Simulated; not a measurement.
# NbRu: crystal structure

NbRu, cubic, space group Pm3̄m (No. 221); a = 3.139 Å. This is the relaxed structure, by PBEsol.

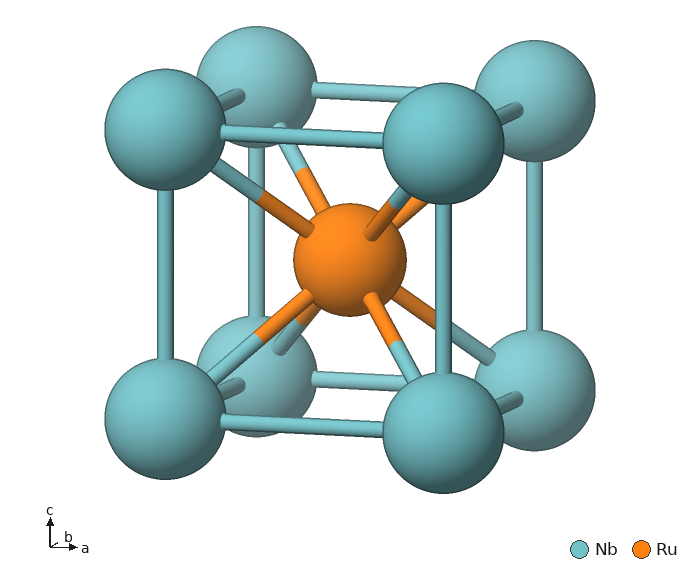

Around each Nb lie eight Ru and six Nb, eight at 2.72 Å and six at 3.14 Å. Around each Ru lie eight Nb, at the corners of a regular cube, 2.72 Å away.

With 1 formula unit in a cell of 30.9 Å³ the density is 10.41 g/cm³.

Cost of the run (cell relaxation, PBEsol, NbRu, 2 atoms, k-mesh 14×14×14, cutoff 420 eV): 2.9 s of wall time on 4 threads of AMD EPYC 9R14 (Zen 4), shared host.
